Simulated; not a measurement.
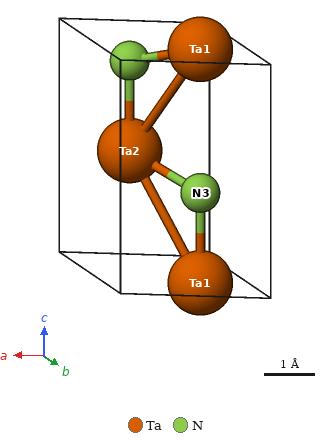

Figure 1. The structure as given in the input (ball-and-stick view of the cell of the calculation, seen at an oblique angle; atoms are numbered from 1 in the order of the input). An atom can appear more than once, as a periodic image.

**Run report: TaN, single-point calculation**

TaN (P6₃mc, 4 atoms in the cell), computed with DFT r2SCAN, scalar-relativistic, plane waves, PAW, spin-polarised.

The structure derives from an entry of the Crystallography Open Database. Figures and captions count atoms from 1; the log counts them from 0 in places.

The input:
```yaml
crystal:
  lattice:
    - [3.0500010905, 0.0, 0.0]
    - [-1.5250005453, 2.641378426, 0.0]
    - [0.0, 0.0, 4.94]
  atoms:
    - { symbol: Ta, position: [0.3333333333, 0.6666666667, 0.0], spin: 1.0 }
    - { symbol: Ta, position: [0.6666666667, 0.3333333333, 0.5], spin: 1.0 }
    - { symbol: "N", position: [0.3333333333, 0.6666666667, 0.385] }
    - { symbol: "N", position: [0.6666666667, 0.3333333333, 0.885] }
basis:
  ecutwfc: 500
kpoints:
  mp_grid: { grid: [6, 6, 4] }
hamiltonian:
  xc: r2scan
scf:
  occupations: { method: gaussian, width: 0.1 }
  lower_state_search: "off"
output:
  forces: true
  stress: true
  eigenvalues: true
  populations: true
magnetization:
  spin_polarized: true
```

Launch command:
```bash
dft run input.yaml --threads 4 --pin off --max-ram 10240MiB --backend cpu --events-out ev --progress --plain --runs-dir out
```

What the program printed:
```
Engine: dft, aarch64-unknown-linux-gnu
Pseudopotentials: kind: paw
Pseudopotential: Ta, paw, valence charge 13, recommended cutoff 500 eV (meta_gga), Ta.paw
Pseudopotential: N, paw, valence charge 5, recommended cutoff 500 eV (meta_gga), N.paw
Functional definition: r2SCAN
  parameter k0 = 0.174
  parameter k1 = 0.065
  parameter a1 = 4.9479
  exchange = r2scan_x(k0 = k0, k1 = k1, a1 = a1)
  correlation = r2scan_c
Crystal: 4 atoms, lattice volume = 39.798 Å³
Basis set: ecut = 500 eV, 1015 PW (Γ), exchange–correlation on 96×96×160 points (64 copies of the dense FFT grid, shifted against one another)
Bands: 23, of which v1, the nominal top of the filled ones, is band 18 counted from 1 (17 counted from 0)
Symmetry: 12 space group operations
Space group: P63mc (ITA 186), of the structure as read, at distance tolerance 3.4e-5 Å
Magnetic group: BNS 186.203 (UNI 1433), of the structure as read, at distance tolerance 3.4e-5 Å
k-points: 21 of 144 (time reversal used)
Non-local potential: Ta, projectors of the file, l = 0: 3, l = 1: 2, l = 2: 2, l = 3: 1
Non-local potential: N, projectors of the file, l = 0: 2, l = 1: 2, l = 2: 1
PAW form: soft (Blöchl's): semilocal exchange-correlation on the pseudo side does not see the compensation charge
PAW frozen core: Ta, regenerated for the run's functional (the file was generated under x = pbe(κ = 0.804, μ = 0.2195149727645171), c = pbe(β = 0.06672455060314922))
PAW frozen core: N, regenerated for the run's functional (the file was generated under x = pbe(κ = 0.804, μ = 0.2195149727645171), c = pbe(β = 0.06672455060314922))
PAW one-centre angular grid: Ta, 590 points (default); XC on 160 Gauss nodes
PAW one-centre angular grid: N, 302 points (default); XC on 160 Gauss nodes
Initial density: superposition of atomic densities (chi_scale 0.1, normalization cell, long waves kept (reshape's long-wave potential 0.00 eV rms))
Starting moments: Σ|m| = 2 μB on 2 of 4 sites
Initial wavefunctions: pseudopotential atomic-orbital guess
Functional: x = r2scan, c = r2scan; τ floored in thin density (d = 2e-4 eV/Å³)
SCF iter   1: F=-20654.008782 eV  HF=-20656.775664 eV  |F-HF|=2.77e0  |Δ(HF+E_count)|=         —  Δρ=7.24e-2 (↑6.50e-2 ↓7.24e-2)  dr2=5.08e0  dr2_τ=4.06e-1  dr2_m=5.74e-1  M=0.344 μB ∫|m|=0.428 μB  β_m=0.30  ethr=3.10e-3  ⟨swp⟩=5.8  Hψ=4661  notcnv=0
preconditioner: auto → Kerker (q_TF=auto, 2.683 Å⁻¹)  [metal: Δε(μ)=0.021 eV  Ē_g=12.273 eV  σ=0.100 eV  W_gap=0.12  n_scr=10 (ndim 8)  ℏωp=26.3 eV  f_vac=0.000  D(μ)=2.88/eV (n_scr^D=34)]
spin=Collinear: Kerker preconditioning applied to the charge; magnetization (m = ρ↑ − ρ↓) channel mixes plain (no charge-response kernel on spin).
SCF iter   2: F=-20655.632562 eV  HF=-20656.451446 eV  |F-HF|=8.19e-1  |Δ(HF+E_count)|=   3.24e-1  Δρ=4.95e-2 (↑4.13e-2 ↓4.95e-2)  dr2=1.93e0  dr2_τ=2.38e-2  dr2_m=3.24e-1  M=0.184 μB ∫|m|=0.293 μB  β_m=0.30  ethr=3.10e-3  ⟨swp⟩=2.0  Hψ=2078  notcnv=0  defer=22  κ⁻¹=1.0e0(r=1)
SCF iter   3: F=-20656.401524 eV  HF=-20656.277264 eV  |F-HF|=1.24e-1  |Δ(HF+E_count)|=   1.74e-1  Δρ=3.01e-2 (↑2.13e-2 ↓3.01e-2)  dr2=2.04e-1  dr2_τ=1.99e-2  dr2_m=1.73e-1  M=0.129 μB ∫|m|=0.224 μB  β_m=0.30  ethr=3.10e-3  ⟨swp⟩=2.3  Hψ=1733  notcnv=0  defer=22  κ⁻¹=3.9e-3(r=2)
SCF iter   4: F=-20656.438148 eV  HF=-20656.370938 eV  |F-HF|=6.72e-2  |Δ(HF+E_count)|=   9.37e-2  Δρ=1.67e-2 (↑1.61e-2 ↓1.67e-2)  dr2=1.79e-2  dr2_τ=2.02e-3  dr2_m=9.47e-2  M=0.076 μB ∫|m|=0.162 μB  β_m=0.30  ethr=5.68e-4  ⟨swp⟩=3.0  Hψ=2246  notcnv=0  defer=25  κ⁻¹=3.1e-4(r=3)
SCF iter   5: F=-20656.444457 eV  HF=-20656.404439 eV  |F-HF|=4.00e-2  |Δ(HF+E_count)|=   3.35e-2  Δρ=1.20e-2 (↑1.20e-2 ↓1.15e-2)  dr2=3.05e-3  dr2_τ=6.30e-4  dr2_m=4.86e-2  M=0.070 μB ∫|m|=0.138 μB  β_m=0.30  ethr=4.97e-5  ⟨swp⟩=2.0  Hψ=1520  notcnv=0  defer=25  κ⁻¹=8.8e-5(r=4)
SCF iter   6: F=-20656.446265 eV  HF=-20656.428225 eV  |F-HF|=1.80e-2  |Δ(HF+E_count)|=   2.38e-2  Δρ=8.32e-3 (↑8.32e-3 ↓8.25e-3)  dr2=1.43e-4  dr2_τ=2.38e-4  dr2_m=2.50e-2  M=0.067 μB ∫|m|=0.120 μB  β_m=0.30  ethr=8.48e-6  ⟨swp⟩=2.3  Hψ=1685  notcnv=0  defer=25  κ⁻¹=2.3e-6(r=5)
SCF iter   7: F=-20656.447110 eV  HF=-20656.437495 eV  |F-HF|=9.61e-3  |Δ(HF+E_count)|=   9.27e-3  Δρ=6.11e-3 (↑5.89e-3 ↓6.11e-3)  dr2=8.43e-5  dr2_τ=1.29e-4  dr2_m=1.31e-2  M=0.062 μB ∫|m|=0.103 μB  β_m=0.37  ethr=3.98e-7  ⟨swp⟩=2.7  Hψ=2104  notcnv=0  defer=25
Mixer restart at iter 7: flushing history
spin-set hold released at iteration 7 (site moments contracting): the magnetisation degrees of freedom join the quasi-Newton model from the next iteration; the mixer history was flushed
SCF iter   8: F=-20656.447856 eV  HF=-20656.443497 eV  |F-HF|=4.36e-3  |Δ(HF+E_count)|=   6.00e-3  Δρ=4.12e-3 (↑3.95e-3 ↓4.12e-3)  dr2=4.84e-5  dr2_τ=6.52e-5  dr2_m=5.92e-3  M=0.052 μB ∫|m|=0.084 μB  β_m=1.20  ethr=2.34e-7  ⟨swp⟩=2.5  Hψ=1769  notcnv=0  defer=25  κ⁻¹=1.0e0(r=1)
SCF iter   9: F=-20656.449034 eV  HF=-20656.448866 eV  |F-HF|=1.68e-4  |Δ(HF+E_count)|=   5.37e-3  Δρ=3.87e-4 (↑3.47e-4 ↓3.87e-4)  dr2=9.56e-6  dr2_τ=6.65e-6  dr2_m=4.62e-5  M=0.011 μB ∫|m|=0.016 μB  β_m=0.46  ethr=1.34e-7  ⟨swp⟩=3.3  Hψ=2142  notcnv=0  defer=25  κ⁻¹=5.3e-3(r=2)
SCF iter  10: F=-20656.449074 eV  HF=-20656.448990 eV  |F-HF|=8.45e-5  |Δ(HF+E_count)|=   1.24e-4  Δρ=1.59e-4 (↑1.29e-4 ↓1.59e-4)  dr2=5.94e-6  dr2_τ=1.87e-7  dr2_m=5.83e-6  M=0.005 μB ∫|m|=0.007 μB  β_m=0.54  ethr=2.66e-8  ⟨swp⟩=2.5  Hψ=1864  notcnv=0  defer=25  κ⁻¹=1.3e-3(r=3)
SCF iter  11: F=-20656.449086 eV  HF=-20656.449053 eV  |F-HF|=3.23e-5  |Δ(HF+E_count)|=   6.35e-5  Δρ=9.66e-5 (↑7.26e-5 ↓9.66e-5)  dr2=3.67e-6  dr2_τ=3.83e-8  dr2_m=1.64e-6  M=0.003 μB ∫|m|=0.004 μB  β_m=0.56  ethr=1.65e-8  ⟨swp⟩=2.0  Hψ=1618  notcnv=0  defer=25  κ⁻¹=2.5e-4(r=4)
SCF iter  12: F=-20656.449092 eV  HF=-20656.449090 eV  |F-HF|=1.90e-6  |Δ(HF+E_count)|=   3.69e-5  Δρ=3.57e-5 (↑3.57e-5 ↓3.04e-5)  dr2=1.05e-6  dr2_τ=6.12e-9  dr2_m=1.53e-7  M=-0.001 μB ∫|m|=0.001 μB  β_m=0.30  ethr=1.02e-8  ⟨swp⟩=3.0  Hψ=1933  notcnv=0  defer=25  κ⁻¹=5.9e-6(r=5)
SCF iter  13: F=-20656.449093 eV  HF=-20656.449092 eV  |F-HF|=6.34e-7  |Δ(HF+E_count)|=   1.65e-6  Δρ=2.04e-5 (↑1.85e-5 ↓2.04e-5)  dr2=1.50e-7  dr2_τ=1.74e-8  dr2_m=1.06e-7  M=-0.000 μB ∫|m|=0.000 μB  β_m=1.20  ethr=2.92e-9  ⟨swp⟩=2.0  Hψ=1497  notcnv=0  defer=25  κ⁻¹=7.5e-7(r=6)
SCF iter  14: F=-20656.449093 eV  HF=-20656.449092 eV  |F-HF|=6.50e-7  |Δ(HF+E_count)|=   5.05e-8  Δρ=7.87e-6 (↑7.18e-6 ↓7.87e-6)  dr2=2.32e-8  dr2_τ=2.17e-9  dr2_m=1.37e-8  M=-0.000 μB ∫|m|=0.000 μB  β_m=1.20  ethr=2.78e-10  ⟨swp⟩=8.4  Hψ=4268  notcnv=0  κ⁻¹=5.6e-7(r=7)
SCF iter  15: F=-20656.449093 eV  HF=-20656.449092 eV  |F-HF|=3.42e-7  |Δ(HF+E_count)|=   3.59e-7  Δρ=3.89e-6 (↑3.31e-6 ↓3.89e-6)  dr2=6.56e-9  dr2_τ=2.10e-10  dr2_m=1.30e-9  M=-0.000 μB ∫|m|=0.000 μB  β_m=1.20  ethr=6.46e-11  ⟨swp⟩=4.2  Hψ=3168  notcnv=0  κ⁻¹=3.9e-7(r=8)
iter 16 did not close the SCF: its close was put off for a magnetic moment that had not settled (scf_convergence_deferred on its scf_iter line)
SCF iter  16: F=-20656.449093 eV  HF=-20656.449093 eV  |F-HF|=4.75e-8  |Δ(HF+E_count)|=   3.19e-7  Δρ=2.05e-6 (↑2.05e-6 ↓1.72e-6)  dr2=2.00e-9  dr2_τ=6.00e-11  dr2_m=2.40e-10  M=0.000 μB ∫|m|=0.000 μB  β_m=0.71  ethr=1.82e-11  ⟨swp⟩=4.2  Hψ=3114  notcnv=0  κ⁻¹=1.2e-7(r=8)
iter 17 did not close the SCF: its close was put off for a magnetic moment that had not settled (scf_convergence_deferred on its scf_iter line)
SCF iter  17: F=-20656.449093 eV  HF=-20656.449093 eV  |F-HF|=5.24e-10  |Δ(HF+E_count)|=   4.95e-8  Δρ=7.40e-7 (↑7.40e-7 ↓6.20e-7)  dr2=2.23e-10  dr2_τ=6.90e-12  dr2_m=6.49e-11  M=0.000 μB ∫|m|=0.000 μB  β_m=1.20  ethr=5.55e-12  ⟨swp⟩=1.7  Hψ=3237  notcnv=0  κ⁻¹=4.1e-6(r=8)
SCF iter  18: F=-20656.449093 eV  HF=-20656.449093 eV  |F-HF|=6.50e-9  |Δ(HF+E_count)|=   6.24e-9  Δρ=2.12e-7 (↑1.98e-7 ↓2.12e-7)  dr2=4.04e-11  dr2_τ=1.73e-12  dr2_m=3.27e-12  M=0.000 μB ∫|m|=0.000 μB  ethr=1.00e-12  ⟨swp⟩=1.0  Hψ=2743  notcnv=0
WARN: the starting moments were not kept: the SCF closed with an absolute magnetisation of 2.0e-5 μB, where they sum to 2 μB in size (2 sites). That is at most 0.1 of that sum. Measured as dr2_m measures the in/out step, that magnetisation stands 5.2e-11 eV from none, at or under the dr2_threshold of 1.0e-7 eV: it is no larger than a step whose dr2_m would equal this threshold. The system may hold no moment; this SCF shows only that its start led to no more than that. To try another start: raise the starting moments (crystal.atoms[].spin, magnetization.per_species, magnetization.initial_magnetization, or on a non-collinear deck that types none of these the spinor_matrix: blocks that start its atoms; where the total moment is fixed, keep their sum and leave initial_magnetization as it is; typed ones take the place of any that the run laid by itself, positive ones on a crystal's lanthanoids without a Hubbard term where scf.initial_density.shell_occupations: [] is typed) or, if the notice of its spin-set hold's release reads "site moments contracting" or "site moments show no strong build", lengthen the hold (scf.mixing.spin_hold: { on: { confirm: 4 } }). Each may lead to a state that holds a moment. A second SCF, from the converged charge density, with the starting moments and any scf.initial_density.shell_occupations laid on it anew, would have followed, and was not run: the deck does not ask for one (magnetization.retry_lost_moments is false, the default). To let it run, set magnetization.retry_lost_moments: true and run the deck again, where that key's refused combinations let it; where memory then withholds it, that run's warning says so.
SCF 1 converged in 18 iterations: F = -20656.449093 eV  dr2 = 4.04e-11
  greatest PAW one-centre occupation: 0.998 electrons in one spin orbital (limit 2), on the Ta atom at site 1 (counted from 0), in its partial waves of l = 0
```

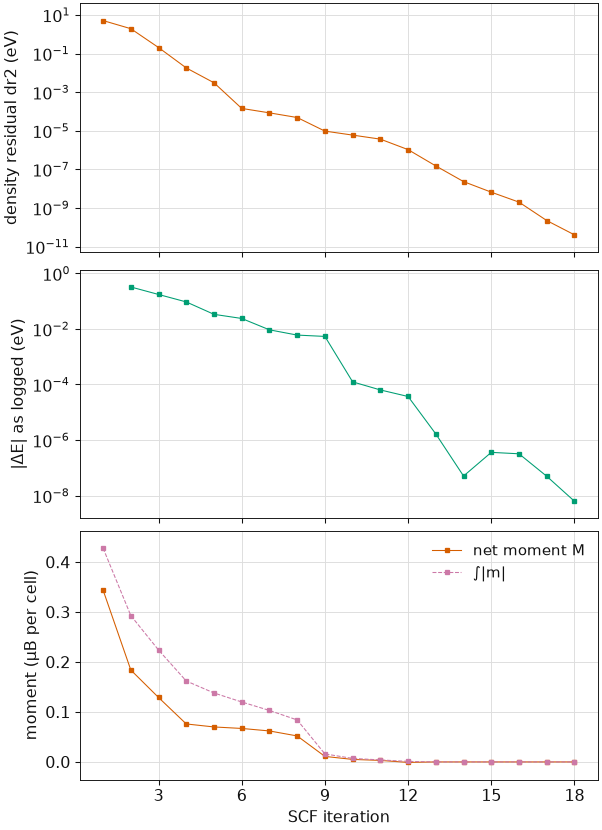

Figure 2. Convergence of the self-consistent field: density residual dr2, size of the energy change and magnetic moment against the SCF iteration. The residual falls at every step. The net moment goes from 0.3 to 0.0 μB per cell, and ∫|m| falls to zero.

```
this state was not tested for a lower state beside it, because the mixer in use, unlike msr1, does not test its closes by its own steps (another_mixer; see scf.mixing.algorithm and scf.lower_state_search)
SCF converged after 18 iterations
Magnetization: 0.0000 μB (18.0000 up, 18.0000 down)
Absolute magnetization: 0.0000 μB (∫|ρ↑−ρ↓|, with the PAW one-centre terms)
Spin contamination: 0.0000 ħ² per cell (⟨S²⟩ above its minimum at these occupations)
Per-site moments (μB) at R_I (Å): [(8.394837683037282e-7, 0.7632446335441402), (8.39483768184342e-7, 0.7632446335441402), (-3.512380661467775e-6, 0.7632446335441402), (-3.512380661568323e-6, 0.7632446335441402)]
Free energy (F): -20656.449093 eV
Harris-Foulkes:  -20656.449093 eV  (|F-HF|=6.50e-9)
Internal energy: -20656.441179 eV  (E = F + TS)
E sigma→0 (E₀):  -20656.445136 eV
Entropy (-TS):   -0.007914 eV (-1.979 meV/atom)
Fermi energy:    22.687279 eV
--- Per-component energies (eV) ---
  E_band       = -78.897626
  E_kinetic    = 1047.511395
  E_local      = -1349.078992  (includes V_loc(G=0)·N_el)
  E_nonlocal   = 133.709566
  E_hartree    = 489.527576
  E_xc         = -540.541857
  E_vxc        = -630.703859  (∫ρ·V_xc dr)
  E_paw        = -17113.683464  (= ΣΔE_a)
  E_vpaw       = -292.400720  (= ΣTr[D̂ρ^β])
  E_aug_tail   = 0.000231  (compensation charges beyond the density's cutoff)
  E_vtau       = 33.009520  (kinetic-family band-sum trace: ∫τ·v_τ [+ j·A + Jᵃ·Aᵃ] dr)
  E_ewald      = -3322.313943
  E_core_change = -1.571690  (= ΣΔE_core)
  E_smearing   = -0.007914  (= −TS)
  E_closure    = 0.000000  (closes the sum)
  Σ components = -20656.449093   (vs F -20656.449093, Δ=0.00e0)
--- Forces (eV/Å), atoms counted from 1 ---
  atom   1  Ta    -0.00000000    -0.00000000     2.28195297
  atom   2  Ta     0.00000000     0.00000000     2.28195297
  atom   3  N     -0.00000000    -0.00000000    -2.28194743
  atom   4  N      0.00000000     0.00000000    -2.28194743
  max |Σ_I F_I| component: 1.11e-5 eV/Å
--- Stress (GPa, compression-positive) ---
      142.987614      -0.000000      -0.000000
       -0.000000     142.987614       0.000000
        0.000000       0.000000     117.367180
  P = ⅓ Tr σ = 134.4475 GPa (1344.475 kbar)
--- Band table (eV; the first three rows and the last of 42) ---
  k-point 0 ↑: bands = ["-47.5136", "-47.4096", "-14.7105", "-13.5268", "-13.5268", "-13.3281", "-13.3281", "-13.2908", "2.3435", "3.9278", "13.4293", "13.4293", "13.7799", "14.4325", "14.4325", "14.7679", "21.9919", "21.9919", "22.4190", "24.9903", "25.5609", "25.5609", "27.5064"]
  k-point 1 ↑: bands = ["-47.4985", "-47.4250", "-14.5226", "-13.5222", "-13.4981", "-13.4981", "-13.3576", "-13.3576", "2.7048", "3.8360", "13.4120", "13.5296", "13.5296", "14.0403", "14.2322", "14.2322", "22.5827", "22.5827", "23.2428", "25.3773", "25.3773", "25.4570", "28.2664"]
  k-point 2 ↑: bands = ["-47.4619", "-47.4619", "-14.0438", "-14.0438", "-13.4282", "-13.4282", "-13.4282", "-13.4282", "3.4102", "3.4102", "13.2306", "13.2306", "13.8323", "13.8323", "13.8323", "13.8323", "24.0684", "24.0684", "24.0684", "24.0684", "24.7023", "24.7023", "29.7666"]
  k-point 20 ↓: bands = ["-47.3862", "-47.3862", "-14.6337", "-14.6337", "-14.0557", "-14.0557", "-13.5764", "-13.5764", "4.9670", "4.9670", "13.5662", "13.5662", "14.7192", "14.7192", "16.2206", "16.2206", "20.6671", "20.6671", "24.8694", "24.8694", "25.9112", "25.9112", "27.3610"]
--- Löwdin populations: 4 sites ---
  site symbol       q [e]    m [muB]
     0     Ta     12.3484     0.0000
     1     Ta     12.3484     0.0000
     2      N      5.5465    -0.0000
     3      N      5.5465    -0.0000
  spilling = 0.005840 (of n_electrons = 36.000000)
```

File populations.tsv:
```
# site	symbol	l	j	q_up	q_dn
# orbitals = lowdin
# n_electrons = 36.000000
# spilling = 0.005840
0	Ta	0_5S	-	0.966204	0.966204
0	Ta	0_6S	-	0.231947	0.231947
0	Ta	1_5P	-	2.974494	2.974494
0	Ta	2_5D	-	2.001572	2.001566
1	Ta	0_5S	-	0.966204	0.966204
1	Ta	0_6S	-	0.231947	0.231947
1	Ta	1_5P	-	2.974494	2.974494
1	Ta	2_5D	-	2.001572	2.001566
2	N	0_2S	-	0.692274	0.692273
2	N	1_2P	-	2.080952	2.080957
3	N	0_2S	-	0.692274	0.692273
3	N	1_2P	-	2.080952	2.080957
```

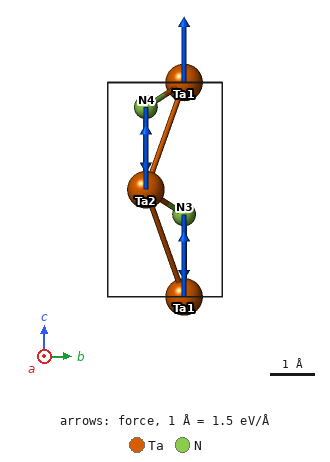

Figure 3. Forces on the atoms as blue arrows (ball-and-stick view of the cell of the calculation, along the a axis; atoms are numbered from 1 in the order of the input). The largest act on Ta1, Ta2 (2.28 eV/Å); N3, N4 (2.28 eV/Å). The geometry is not a stationary point of this energy.

Results in brief:

```json
{"quantity": "outcome", "value": "converged"}
{"quantity": "space group (tolerance 0.01 Å)", "value": "P6₃mc (186)"}
{"quantity": "electrons treated", "value": "36"}
{"quantity": "free energy", "value": "−20656.4491 eV"}
{"quantity": "Fermi energy", "value": "22.687 eV"}
{"quantity": "gap on the k-point mesh", "value": "none (metallic)"}
{"quantity": "net moment of the cell", "value": "0.00 μB"}
{"quantity": "integrated absolute moment", "value": "0.00 μB"}
{"quantity": "pressure", "value": "134.45 GPa"}
{"quantity": "largest force (length of the vector)", "value": "2.282 eV/Å"}
{"quantity": "hardware", "value": "4 threads of Arm Neoverse V2, 24 GiB of memory available, shared host"}
{"quantity": "wall time", "value": "5.6 s (CPU time 21 s)"}
{"quantity": "peak memory", "value": "0.44 GiB"}
```

Notes:

The electronic state found may not be the lowest one. Warnings of the run: some starting moments were not kept; the state was not tested for a lower one. Spin–orbit coupling is left out, which matters for Ta. The cell is under a pressure of 134 GPa at this level, so it is not at its equilibrium volume.
